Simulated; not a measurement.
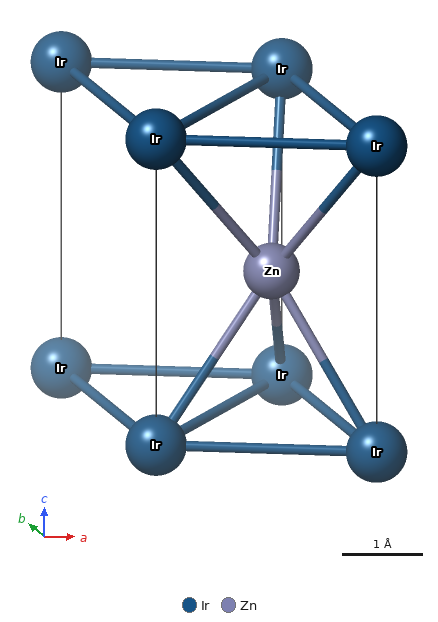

**Figure 1.** The structure (ball-and-stick view of the cell of the calculation, seen at an oblique angle). An atom can appear more than once, as a periodic image. Near neighbours in the periodic cell (some may lie outside the picture): Ir has 6 Ir at 2.78 Å and 6 Zn at 2.63 Å; Zn has 6 Ir at 2.63 Å and 6 Zn at 2.78 Å.

# Run report: ZnIr, single-point calculation

ZnIr (2 atoms in the cell), computed with DFT, r2SCAN, plane waves, PAW, spin-orbit coupling.

The structure derives from a Materials Project entry.

### The input
```yaml
crystal:
  lattice:
    - [2.777180366992, 0.0, 0.0]
    - [-1.388590183496, 2.405108748707, 0.0]
    - [0.0, 0.0, 4.1638640301]
  atoms:
    - { symbol: Ir, position: [-3.700743415525e-17, 0.0, 0.0] }
    - { symbol: Zn, position: [0.6666666666667, 0.3333333333333, 0.5] }
basis:
  ecutwfc: 500
  ecutrho_ratio: 4
  precision: f64
kpoints:
  mp_grid: { grid: [10, 10, 6] }
hamiltonian:
  xc: r2scan
scf:
  occupations: { method: gaussian, width: 0.05 }
  eigensolver: { kind: davidson }
output:
  forces: true
  stress: true
  write_density: true
  write_potential: true
  elf: true
  volumetric_format: npy
magnetization:
  noncollinear: true
  spin_orbit: true
```

Hardware: 4 threads of Arm Neoverse V1, 24 GiB of memory available, shared host.

Command:
```bash
dft run input.yaml --threads 4 --pin off --max-ram 9216MiB --backend cpu --events-out ev --progress --plain --runs-dir out
```

### Output
```
Engine: dft, aarch64-unknown-linux-gnu
Pseudopotentials: kind: paw_fr
Pseudopotential: Ir, paw_fr, valence charge 17, recommended cutoff 500 eV (meta_gga), Ir.paw#standard-fr
Pseudopotential: Zn, paw_fr, valence charge 12, recommended cutoff 500 eV (meta_gga), Zn.paw#standard-fr
Functional definition: r2SCAN
  parameter k0 = 0.174
  parameter k1 = 0.065
  parameter a1 = 4.9479
  exchange = r2scan_x(k0 = k0, k1 = k1, a1 = a1)
  correlation = r2scan_c
non-collinear run that drives no moment, with spin-orbit: no starting moment large enough to seed its density (crystal.atoms[].spin), no starting occupations that ask for one, no magnetisation constraint and no magnetic field, so the semilocal B_xc is pinned to zero
Crystal: 2 atoms, lattice volume = 27.812 Å³
Basis set: ecut = 500 eV, 699 PW (Γ), exchange–correlation on 96×96×128 points (64 copies of the dense FFT grid, shifted against one another)
Bands: 38, of which v1, the nominal top of the filled ones, is band 29 counted from 1 (28 counted from 0)
Symmetry: 12 space group operations + 12 with time reversal
Magnetic group: BNS 187.210 (UNI 1440), of the structure as read, at distance tolerance 3.0e-5 Å
k-points: 56 of 600 (time reversal used)
Projection manifold: j_resolved (fully-relativistic pseudo-atomic orbitals)
Non-local potential: Ir, projectors of the file, l = 0: 3, l = 1: 4, l = 2: 4, l = 3: 2
Non-local potential: Zn, projectors of the file, l = 0: 2, l = 1: 4, l = 2: 6, l = 3: 2
PAW form: soft (Blöchl's): semilocal exchange-correlation on the pseudo side does not see the compensation charge
PAW frozen core: Ir, regenerated for the run's functional (the file was generated under x = pbe(κ = 0.804, μ = 0.2195149727645171), c = pbe(β = 0.06672455060314922))
PAW frozen core: Zn, regenerated for the run's functional (the file was generated under x = pbe(κ = 0.804, μ = 0.2195149727645171), c = pbe(β = 0.06672455060314922))
PAW one-centre angular grid: Ir, 590 points (default); XC on 160 Gauss nodes
PAW one-centre angular grid: Zn, 590 points (default); XC on 297 of its mesh's 2673 points in the sphere
Initial density: superposition of atomic densities (chi_scale 0.1, normalization cell, long waves kept (reshape's long-wave potential 0.00 eV rms))
Initial wavefunctions: pseudopotential atomic-orbital guess
Functional: x = r2scan, c = r2scan; τ floored in thin density (d = 2e-4 eV/Å³)
iter 1 solved again at ethr=2.01e-3 eV; its pass at ethr=1.00e-1 eV (dr2=5.84e-1 eV) is discarded
SCF iter   1: F=—  HF=-15247.861405 eV  |F-HF|=—  |Δ(HF+E_count)|=         —  Δρ=5.76e-2  dr2=5.84e-1  dr2_τ=7.30e-3  dr2_m=0.00e0 (ungated)  ethr=2.01e-3  |M|=0.00e0 ∫|m|=0.00e0 μB  |m|>n=0.0e0 m-floor=0.0e0 τ_xc=0.0e0  β_m=0.30  ⟨swp⟩=4.4  Hψ=11734  notcnv=1
preconditioner: auto → none  [metal: Δε(μ)=0.004 eV  Ē_g=12.505 eV  σ=0.050 eV  W_gap=0.04  n_scr=8 (ndim 8)  ℏωp=32.3 eV  f_vac=0.000  D(μ)=1.79/eV (n_scr^D=22)  sad-step TF]
SCF iter   2: F=—  HF=-15247.820997 eV  |F-HF|=—  |Δ(HF+E_count)|=   4.04e-2  Δρ=3.55e-2  dr2=1.90e-1  dr2_τ=1.95e-3  dr2_m=0.00e0 (ungated)  ethr=2.01e-3  |M|=0.00e0 ∫|m|=0.00e0 μB  |m|>n=0.0e0 m-floor=0.0e0 τ_xc=0.0e0  β_m=0.48  ⟨swp⟩=2.1  Hψ=4267  notcnv=0  defer=3
SCF iter   3: F=—  HF=-15247.817487 eV  |F-HF|=—  |Δ(HF+E_count)|=   3.51e-3  Δρ=1.37e-2  dr2=4.58e-2  dr2_τ=4.84e-4  dr2_m=0.00e0 (ungated)  ethr=6.56e-4  |M|=0.00e0 ∫|m|=0.00e0 μB  |m|>n=0.0e0 m-floor=0.0e0 τ_xc=0.0e0  β_m=0.47  ⟨swp⟩=3.2  Hψ=4499  notcnv=0  defer=7
iter 4 solved again at ethr=1.17e-5 eV; its pass at ethr=1.58e-4 eV (dr2=3.39e-3 eV) is discarded
SCF iter   4: F=—  HF=-15247.817843 eV  |F-HF|=—  |Δ(HF+E_count)|=   3.56e-4  Δρ=4.05e-3  dr2=3.39e-3  dr2_τ=1.38e-4  dr2_m=0.00e0 (ungated)  ethr=1.17e-5  |M|=0.00e0 ∫|m|=0.00e0 μB  |m|>n=0.0e0 m-floor=0.0e0 τ_xc=0.0e0  β_m=0.59  ⟨swp⟩=3.3  Hψ=9293  notcnv=0  defer=11
SCF iter   5: F=—  HF=-15247.818889 eV  |F-HF|=—  |Δ(HF+E_count)|=   1.05e-3  Δρ=1.19e-3  dr2=4.71e-4  dr2_τ=1.34e-5  dr2_m=0.00e0 (ungated)  ethr=1.17e-5  |M|=0.00e0 ∫|m|=0.00e0 μB  |m|>n=0.0e0 m-floor=0.0e0 τ_xc=0.0e0  β_m=0.62  ⟨swp⟩=3.1  Hψ=5062  notcnv=0  defer=4
SCF iter   6: F=—  HF=-15247.818973 eV  |F-HF|=—  |Δ(HF+E_count)|=   8.35e-5  Δρ=3.55e-4  dr2=4.44e-5  dr2_τ=2.95e-7  dr2_m=0.00e0 (ungated)  ethr=1.62e-6  |M|=0.00e0 ∫|m|=0.00e0 μB  |m|>n=0.0e0 m-floor=0.0e0 τ_xc=0.0e0  β_m=0.66  ⟨swp⟩=2.1  Hψ=3789  notcnv=0  defer=1
SCF iter   7: F=—  HF=-15247.818983 eV  |F-HF|=—  |Δ(HF+E_count)|=   1.05e-5  Δρ=1.56e-4  dr2=5.06e-6  dr2_τ=2.47e-8  dr2_m=0.00e0 (ungated)  ethr=1.53e-7  |M|=0.00e0 ∫|m|=0.00e0 μB  |m|>n=0.0e0 m-floor=0.0e0 τ_xc=0.0e0  β_m=0.58  ⟨swp⟩=4.0  Hψ=5086  notcnv=0  defer=1
SCF iter   8: F=—  HF=-15247.818983 eV  |F-HF|=—  |Δ(HF+E_count)|=   4.12e-7  Δρ=3.87e-5  dr2=1.52e-7  dr2_τ=6.49e-9  dr2_m=0.00e0 (ungated)  ethr=1.75e-8  |M|=0.00e0 ∫|m|=0.00e0 μB  |m|>n=0.0e0 m-floor=0.0e0 τ_xc=0.0e0  β_m=0.67  ⟨swp⟩=3.0  Hψ=4487  notcnv=0
SCF iter   9: F=-15247.818983 eV  HF=-15247.818983 eV  |F-HF|=9.00e-9  |Δ(HF+E_count)|=   5.79e-8  Δρ=8.25e-6  dr2=1.35e-8  dr2_τ=3.32e-10  dr2_m=0.00e0 (ungated)  ethr=5.22e-10  |M|=0.00e0 ∫|m|=0.00e0 μB  |m|>n=0.0e0 m-floor=0.0e0 τ_xc=0.0e0  ⟨swp⟩=3.0  Hψ=4690  notcnv=0  defer=1
SCF 1 converged in 9 iterations: F = -15247.818983 eV  dr2 = 1.35e-8
  Residual-converged pass: ⟨swp⟩=6.0  Hψ=9034  notcnv=0  max |occ|·‖R‖ = 9.9e-9 eV (tolerance 1.0e-8 eV)  dr2=1.35e-8  dr2_τ=3.49e-10  dr2_m=0.00e0 (ungated)  dr2_onsite=7.40e-9  max |Δocc| = 6.0e-9
  greatest PAW one-centre occupation: 1.000 electrons in one spin orbital (limit 2), on the Ir atom at site 0 (counted from 0), in its partial waves of l = 0
```

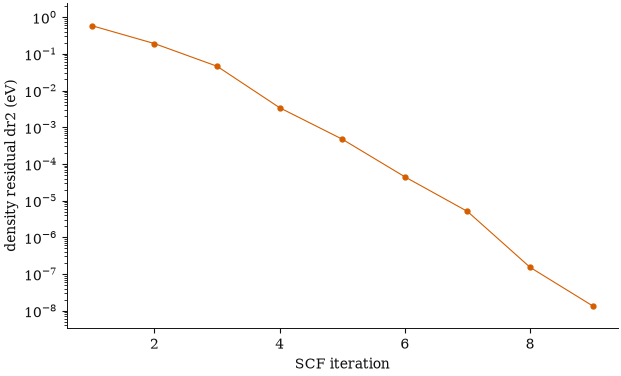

**Figure 2.** Convergence of the self-consistent field: density residual dr2 against the SCF iteration. The residual falls at every step.

```
SCF converged after 9 iterations
Magnetization: |M| = 0.0000 μB,  M = (+0.0000, +0.0000, +0.0000) μB
Absolute magnetization: 0.0000 μB (∫|m|)
  site 0: m = (+0.0000, +0.0000, +0.0000) μB, |m| = 0.0000 μB  (R = 1.08 Å)
  site 1: m = (+0.0000, +0.0000, +0.0000) μB, |m| = 0.0000 μB  (R = 1.08 Å)
Free energy (F): -15247.818983 eV
Harris-Foulkes:  -15247.818983 eV  (|F-HF|=9.00e-9)
Internal energy: -15247.817284 eV  (E = F + TS)
E sigma→0 (E₀):  -15247.818133 eV
Entropy (-TS):   -0.001699 eV (-0.850 meV/atom)
Fermi energy:    18.546147 eV
--- Per-component energies (eV) ---
  E_band       = -69.792680
  E_kinetic    = 754.851134
  E_local      = -2619.795669  (includes V_loc(G=0)·N_el)
  E_nonlocal   = 681.179225
  E_hartree    = 1060.571215
  E_xc         = -380.364182
  E_vxc        = -388.928927  (∫ρ·V_xc dr)
  E_paw        = -11063.518831  (= ΣΔE_a)
  E_vpaw       = -642.247745  (= ΣTr[D̂ρ^β])
  E_aug_tail   = -0.000087  (compensation charges beyond the density's cutoff)
  E_vtau       = 24.008412  (kinetic-family band-sum trace: ∫τ·v_τ [+ j·A + Jᵃ·Aᵃ] dr)
  E_ewald      = -3680.236012
  E_core_change = -0.504076  (= ΣΔE_core)
  E_smearing   = -0.001699  (= −TS)
  E_closure    = 0.000000  (closes the sum)
  Σ components = -15247.818983   (vs F -15247.818983, Δ=0.00e0)
--- Forces (eV/Å), atoms counted from 1 ---
  atom   1  Ir     0.00000000    -0.00000000     0.00000000
  atom   2  Zn     0.00000000     0.00000000     0.00000000
  max |Σ_I F_I| component: 1.11e-16 eV/Å
--- Stress (GPa, compression-positive) ---
       -0.771970       0.000000       0.000000
        0.000000      -0.771970       0.000000
        0.000000       0.000000      -1.967632
  P = ⅓ Tr σ = -1.1705 GPa (-11.705 kbar)
--- Band table (eV; the first three rows and the last of 56) ---
  k-point 0: bands = ["-75.2177", "-75.2177", "-41.3069", "-41.3069", "-27.9196", "-27.9196", "-27.7838", "-27.7838", "7.5906", "7.5906", "10.3005", "10.3005", "10.9027", "10.9027", "11.2165", "11.2165", "11.3657", "11.3657", "11.5389", "11.5389", "13.3407", "13.3407", "15.2780", "15.2780", "16.3066", "16.3066", "17.7099", "17.7099", "18.0532", "18.0532", "18.6929", "18.6929", "24.3871", "24.3871", "33.6890", "33.6890", "35.6413", "35.6413"]
  k-point 1: bands = ["-75.2177", "-75.2177", "-41.3070", "-41.3070", "-27.9208", "-27.9208", "-27.7838", "-27.7838", "7.9046", "7.9046", "10.3332", "10.3332", "10.8808", "10.9031", "11.1984", "11.1984", "11.3680", "11.3680", "11.5087", "11.5508", "13.0947", "13.0947", "15.2903", "15.3484", "16.3428", "16.3428", "16.6577", "16.6577", "18.1110", "18.1110", "18.6482", "18.6944", "25.8926", "25.8926", "33.6828", "33.6828", "35.7155", "35.7155"]
  k-point 2: bands = ["-75.2177", "-75.2177", "-41.3072", "-41.3072", "-27.9232", "-27.9232", "-27.7838", "-27.7838", "8.7894", "8.7894", "10.3595", "10.3595", "10.8616", "10.8831", "11.1741", "11.1741", "11.3490", "11.3490", "11.4883", "11.5290", "12.2574", "12.2574", "15.3660", "15.3660", "15.3761", "15.4351", "16.4283", "16.4283", "18.0843", "18.0843", "18.6011", "18.6489", "28.7625", "28.7625", "33.7021", "33.7021", "35.4721", "35.4721"]
  k-point 55: bands = ["-75.1762", "-75.1762", "-41.4254", "-41.4245", "-28.2441", "-28.2398", "-27.9961", "-27.9947", "10.6315", "10.6915", "10.8294", "10.8737", "10.9387", "11.0318", "11.1010", "11.1751", "11.2400", "11.2456", "13.8759", "13.9009", "14.4227", "14.5446", "14.8198", "14.9722", "15.5800", "15.7717", "17.5487", "17.5625", "19.5002", "19.5550", "23.7305", "23.8378", "24.1080", "24.2467", "25.0130", "25.2162", "25.3386", "25.3694"]
```

### File rho_z.tsv
```
# z_ang	rho[e/angstrom^3]	m_x[e/angstrom^3]	m_y[e/angstrom^3]	m_z[e/angstrom^3]	m_norm[e/angstrom^3]
# format = dft-planar-average/11
# lattice	2.777180367	0.000000000	0.000000000
# lattice	-1.388590183	2.405108749	0.000000000
# lattice	0.000000000	0.000000000	4.163864030
# sites	2
# site	77	-0.000000000	0.000000000	0.000000000
# site	30	1.388590183	0.801702916	2.081932015
0.000000	2.100838e0	0.000000e0	0.000000e0	0.000000e0	0.000000e0
0.130121	2.043032e0	0.000000e0	0.000000e0	0.000000e0	0.000000e0
0.260242	1.857307e0	0.000000e0	0.000000e0	0.000000e0	0.000000e0
0.390362	1.543646e0	0.000000e0	0.000000e0	0.000000e0	0.000000e0
0.520483	1.161594e0	0.000000e0	0.000000e0	0.000000e0	0.000000e0
0.650604	8.089684e-1	0.000000e0	0.000000e0	0.000000e0	0.000000e0
0.780725	5.549414e-1	0.000000e0	0.000000e0	0.000000e0	0.000000e0
0.910845	4.070159e-1	0.000000e0	0.000000e0	0.000000e0	0.000000e0
1.040966	3.309202e-1	0.000000e0	0.000000e0	0.000000e0	0.000000e0
1.171087	2.998499e-1	0.000000e0	0.000000e0	0.000000e0	0.000000e0
1.301208	3.075516e-1	0.000000e0	0.000000e0	0.000000e0	0.000000e0
1.431328	3.600654e-1	0.000000e0	0.000000e0	0.000000e0	0.000000e0
1.561449	4.944771e-1	0.000000e0	0.000000e0	0.000000e0	0.000000e0
1.691570	8.043329e-1	0.000000e0	0.000000e0	0.000000e0	0.000000e0
1.821691	1.380447e0	0.000000e0	0.000000e0	0.000000e0	0.000000e0
1.951811	2.074753e0	0.000000e0	0.000000e0	0.000000e0	0.000000e0
2.081932	2.408011e0	0.000000e0	0.000000e0	0.000000e0	0.000000e0
2.212053	2.074753e0	0.000000e0	0.000000e0	0.000000e0	0.000000e0
2.342174	1.380447e0	0.000000e0	0.000000e0	0.000000e0	0.000000e0
2.472294	8.043329e-1	0.000000e0	0.000000e0	0.000000e0	0.000000e0
2.602415	4.944771e-1	0.000000e0	0.000000e0	0.000000e0	0.000000e0
2.732536	3.600654e-1	0.000000e0	0.000000e0	0.000000e0	0.000000e0
2.862657	3.075516e-1	0.000000e0	0.000000e0	0.000000e0	0.000000e0
2.992777	2.998499e-1	0.000000e0	0.000000e0	0.000000e0	0.000000e0
3.122898	3.309202e-1	0.000000e0	0.000000e0	0.000000e0	0.000000e0
3.253019	4.070159e-1	0.000000e0	0.000000e0	0.000000e0	0.000000e0
3.383140	5.549414e-1	0.000000e0	0.000000e0	0.000000e0	0.000000e0
3.513260	8.089684e-1	0.000000e0	0.000000e0	0.000000e0	0.000000e0
3.643381	1.161594e0	0.000000e0	0.000000e0	0.000000e0	0.000000e0
3.773502	1.543646e0	0.000000e0	0.000000e0	0.000000e0	0.000000e0
3.903623	1.857307e0	0.000000e0	0.000000e0	0.000000e0	0.000000e0
4.033743	2.043032e0	0.000000e0	0.000000e0	0.000000e0	0.000000e0
```

### File v_z.tsv
```
# z_ang	v_es[eV]	v_tot[eV]	b_x[eV]	b_y[eV]	b_z[eV]
# format = dft-planar-average/11
# xc	r2scan
# density_cutoff_ev	2000
# datasets	Ir=:simpson_from_first_knot:soft:shift=0	Zn=:simpson_from_first_knot:soft:shift=0
# lattice	2.777180367	0.000000000	0.000000000
# lattice	-1.388590183	2.405108749	0.000000000
# lattice	0.000000000	0.000000000	4.163864030
# sites	2
# site	77	-0.000000000	0.000000000	0.000000000
# site	30	1.388590183	0.801702916	2.081932015
0.000000	-4.218417e0	-2.293869e1	0.000000e0	0.000000e0	0.000000e0
0.130121	-3.488316e0	-2.208000e1	0.000000e0	0.000000e0	0.000000e0
0.260242	-1.415464e0	-1.956761e1	0.000000e0	0.000000e0	0.000000e0
0.390362	1.701827e0	-1.564228e1	0.000000e0	0.000000e0	0.000000e0
0.520483	5.503499e0	-1.061024e1	0.000000e0	0.000000e0	0.000000e0
0.650604	9.543579e0	-5.129225e0	0.000000e0	0.000000e0	0.000000e0
0.780725	1.323067e1	-1.843158e-1	0.000000e0	0.000000e0	0.000000e0
0.910845	1.591431e1	3.522052e0	0.000000e0	0.000000e0	0.000000e0
1.040966	1.728547e1	5.655900e0	0.000000e0	0.000000e0	0.000000e0
1.171087	1.722551e1	5.938950e0	0.000000e0	0.000000e0	0.000000e0
1.301208	1.583733e1	4.735501e0	0.000000e0	0.000000e0	0.000000e0
1.431328	1.367269e1	2.299168e0	0.000000e0	0.000000e0	0.000000e0
1.561449	1.129984e1	-8.013525e-1	0.000000e0	0.000000e0	0.000000e0
1.691570	9.058010e0	-3.898593e0	0.000000e0	0.000000e0	0.000000e0
1.821691	7.204553e0	-6.549236e0	0.000000e0	0.000000e0	0.000000e0
1.951811	5.992947e0	-8.224454e0	0.000000e0	0.000000e0	0.000000e0
2.081932	5.574103e0	-8.841020e0	0.000000e0	0.000000e0	0.000000e0
2.212053	5.992947e0	-8.224454e0	0.000000e0	0.000000e0	0.000000e0
2.342174	7.204553e0	-6.549236e0	0.000000e0	0.000000e0	0.000000e0
2.472294	9.058010e0	-3.898593e0	0.000000e0	0.000000e0	0.000000e0
2.602415	1.129984e1	-8.013525e-1	0.000000e0	0.000000e0	0.000000e0
2.732536	1.367269e1	2.299168e0	0.000000e0	0.000000e0	0.000000e0
2.862657	1.583733e1	4.735501e0	0.000000e0	0.000000e0	0.000000e0
2.992777	1.722551e1	5.938950e0	0.000000e0	0.000000e0	0.000000e0
3.122898	1.728547e1	5.655900e0	0.000000e0	0.000000e0	0.000000e0
3.253019	1.591431e1	3.522052e0	0.000000e0	0.000000e0	0.000000e0
3.383140	1.323067e1	-1.843158e-1	0.000000e0	0.000000e0	0.000000e0
3.513260	9.543579e0	-5.129225e0	0.000000e0	0.000000e0	0.000000e0
3.643381	5.503499e0	-1.061024e1	0.000000e0	0.000000e0	0.000000e0
3.773502	1.701827e0	-1.564228e1	0.000000e0	0.000000e0	0.000000e0
3.903623	-1.415464e0	-1.956761e1	0.000000e0	0.000000e0	0.000000e0
4.033743	-3.488316e0	-2.208000e1	0.000000e0	0.000000e0	0.000000e0
```

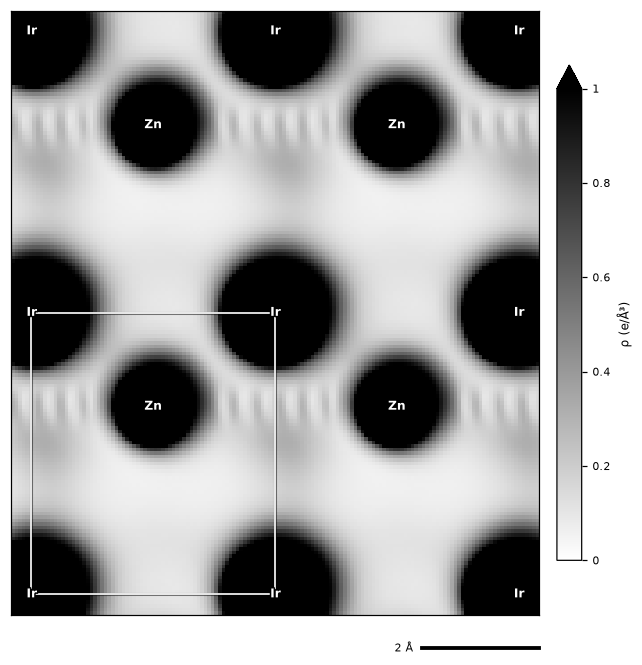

**Figure 3.** Valence electron density on the (110) plane of the conventional cell. Zn–Ir (2.63 Å): ρ at the midpoint is about 0.38 e/Å³. Away from the nuclei the density in this plane falls to 0.13 e/Å³ at its lowest. In a PAW calculation such maps are meaningful between the atoms, not at the nuclei.

### Summary

```json
{"quantity": "outcome", "value": "converged"}
{"quantity": "space group (tolerance 0.01 Å)", "value": "P-6m2 (187)"}
{"quantity": "electrons treated", "value": "29"}
{"quantity": "free energy", "value": "−15247.8190 eV"}
{"quantity": "Fermi energy", "value": "18.546 eV"}
{"quantity": "net moment of the cell", "value": "0.00 μB"}
{"quantity": "integrated absolute moment", "value": "0.00 μB"}
{"quantity": "pressure", "value": "−1.17 GPa"}
{"quantity": "largest force (length of the vector)", "value": "under 0.001 eV/Å"}
{"quantity": "wall time", "value": "17 s (CPU time 67 s)"}
{"quantity": "peak memory", "value": "0.6 GiB"}
```

### Remarks

Settings chosen away from the usual ones: scf.eigensolver.kind = "davidson", basis.precision = "f64".
